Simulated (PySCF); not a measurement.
# Accurate constants of BrCl, step by step

What constants does extrapolated CCSD(T) give for BrCl, and what does each step add?

The runs use PySCF 2.14.0; CCSD(T) on RHF, scalar-relativistic core potentials.

2 further runs of the same task are left out: 2 set aside as unsound or not needed.

**1. The job**

```
molecule             : BrCl
state                : singlet, unpaired electrons none
smaller basis        : Br cc-pVTZ-PP with ECP10, Cl cc-pV(T+d)Z
larger basis         : Br cc-pVQZ-PP with ECP10, Cl cc-pV(Q+d)Z
frozen core orbitals : 14
extrapolation        : correlation as n⁻³ (n = 3, 4), Hartree–Fock as (n+1)·exp(−9√n)
corrections          : core–valence correlation
distances (Å)        : 1.8855, 1.9712, 2.0569, 2.1427, 2.2284, 2.3355, 2.4426
masses (u)           : 78.9183, 34.9689
dissociation limit   : Br + Cl
```

Started as:

```bash
$ OMP_NUM_THREADS=4 python comp.py task.json out
```

**2. The runs**

Before running it: what results should come out? Wanted: for each run, Re; ωe; ωexe; αe; De.

The runs gave:

| level | Re (Å) | ωe (cm⁻¹) | ωexe (cm⁻¹) | αe (cm⁻¹) | De (eV) |
| --- | --- | --- | --- | --- | --- |
| CCSD(T)/cc-pVTZ(-PP) | 2.1575 | 437.0 | 1.80 | 0.000754 | 2.160 |
| CCSD(T)/cc-pVQZ(-PP) | 2.1471 | 443.4 | 1.77 | 0.000747 | 2.309 |
| HF/CBS | 2.1221 | 487.4 | 1.32 | 0.000611 | 0.754 |
| MP2/CBS | 2.1249 | 468.3 | 1.54 | 0.000686 | 2.588 |
| CCSD/CBS | 2.1331 | 460.5 | 1.59 | 0.000701 | 2.214 |
| CCSD(T)/CBS | 2.1411 | 448.0 | 1.76 | 0.000744 | 2.408 |
| CCSD(T)/CBS+CV | 2.1346 | 450.2 | 1.76 | 0.000748 | 2.425 |

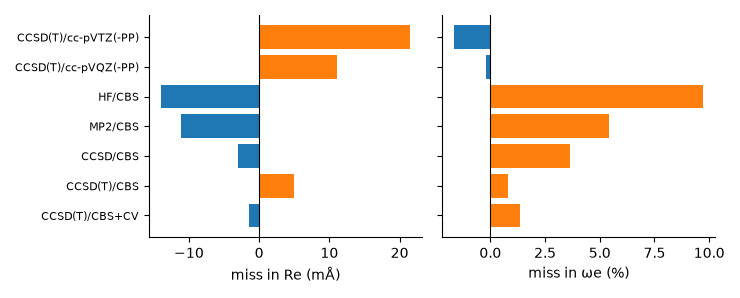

Differences in bond length and wavenumber from the measured constants.

The last step gives Re = 2.1346 Å, ωe = 450.2 cm⁻¹ and De = 2.425 eV; the smaller basis alone is off from it by +22.9 mÅ and -0.27 eV. Near the minimum the mean field binds by 0.75 eV and correlation adds 1.66 eV of binding. Measured (Huber and Herzberg, Constants of Diatomic Molecules, 1979): Re = 2.136065 Å, ωe = 444.276 cm⁻¹, so the last step misses by -1.5 mÅ and +6.0 cm⁻¹. T1 is 0.008. Spin–orbit coupling and excitations beyond (T) are left out.

**Sources of the measured values.**

Huber and Herzberg, Constants of Diatomic Molecules, 1979 reports, for the gas: bond length Re 2.13606 Å; harmonic wavenumber ωe 444.276 cm⁻¹.
